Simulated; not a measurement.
**SiNi: density, localisation and related maps**

The calculation's input:

```
crystal:
  lattice:
    - [5.1731, 0.0, 0.0]
    - [0.0, 3.3381, 0.0]
    - [0.0, 0.0, 5.6049]
  atoms:
    - { symbol: Si, position: [0.32128, 0.75, 0.0825] }
    - { symbol: Si, position: [0.17872, 0.25, 0.5825] }
    - { symbol: Si, position: [0.82128, 0.75, 0.4175] }
    - { symbol: Si, position: [0.67872, 0.25, 0.9175] }
    - { symbol: Ni, position: [0.00779, 0.25, 0.18752] }
    - { symbol: Ni, position: [0.49221, 0.75, 0.68752] }
    - { symbol: Ni, position: [0.50779, 0.25, 0.31248] }
    - { symbol: Ni, position: [0.99221, 0.75, 0.81248] }
scf:
  occupations: { method: gaussian, width: 0.1 }
output:
  forces: true
  stress: true
  eigenvalues: true
  write_density: true
  write_potential: true
  elf: true
  volumetric_format: npy
hamiltonian:
  xc: pbe
kpoints:
  mp_grid: { grid: [8, 12, 8] }
basis:
  ecutwfc: 520
relax:
  f_tol: 0.002
  max_steps: 80
  cell: { stress_tol: 0.03 }
```

Command:

```sh
dft run input.yaml --threads 8 --pin off --max-ram 16384MiB --backend cpu --events-out ev --progress --plain --runs-dir out
```

Below, planes, directions and counts refer to the conventional cell (a = 5.15 Å, b = 3.38 Å, c = 5.61 Å, α = 90.00°, β = 90.00°, γ = 90.00°).

The fields are those of the relaxed geometry.

Space group Pnma; computed without spin polarisation.

Theory: DFT PBE, scalar-relativistic, plane waves, PAW.

In a PAW calculation such maps are meaningful between the atoms, not at the nuclei.

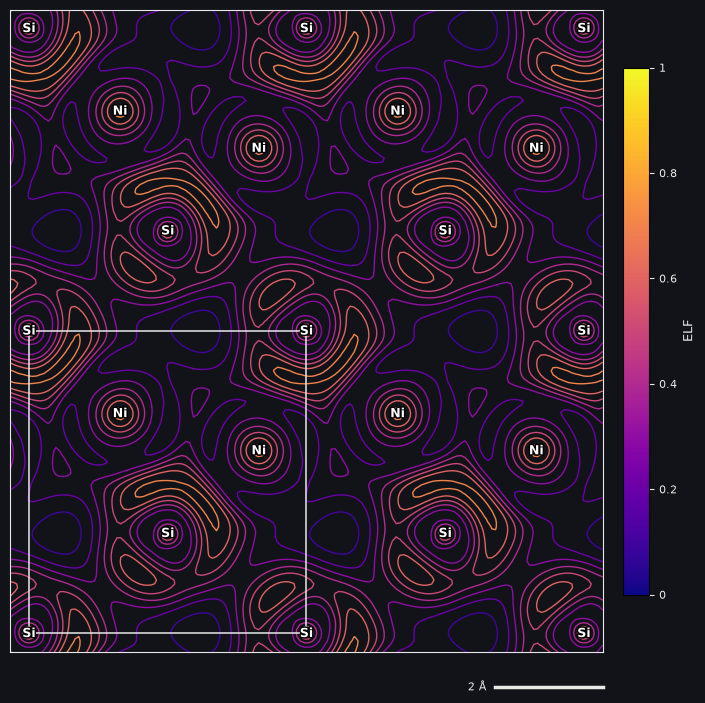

Figure 1. Electron localisation function on the (010) plane of the conventional cell.

Q: Read the bonding off the picture.

A: Atoms in the plane: Si and Ni. Si–Ni (2.29 Å): the ELF peaks at about 0.70 in the valence shell of Si, 0.9 Å from its nucleus, and is about 0.50 at the midpoint. Si–Ni (2.39 Å): the ELF peaks at about 0.75 in the valence shell of Si, 0.9 Å from its nucleus, and is about 0.50 at the midpoint. The features right at Ni lie inside the PAW spheres, where the map follows smoothed inner orbitals and isn't to be read closely.

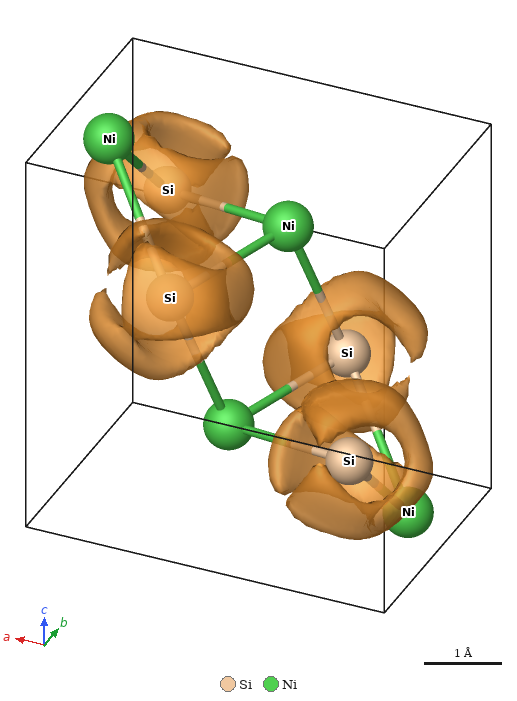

Figure 2. Isosurface of the ELF at 0.65 (orange), seen at an oblique angle. Only the valence region is drawn (cores and ρ < 0.01 e/Å³ removed). Sticks mark near contacts.

Q: Where are the electrons localised?

A: At this value the surface marks out four regions wrapped around Si (the valence shell of each), counted in one cell of 8 atoms. Any copies at cell faces, edges or corners count once.

Q: Does the calculation give a band gap?

A: It is gapless in this calculation (a metal or semimetal).

Cost: the PBE cell relaxation behind this (8 atoms in its input) took 92 s of wall time on 8 threads of Arm Neoverse V1, with a peak memory of 1.3 GiB. The host was shared, and the program was a development build.
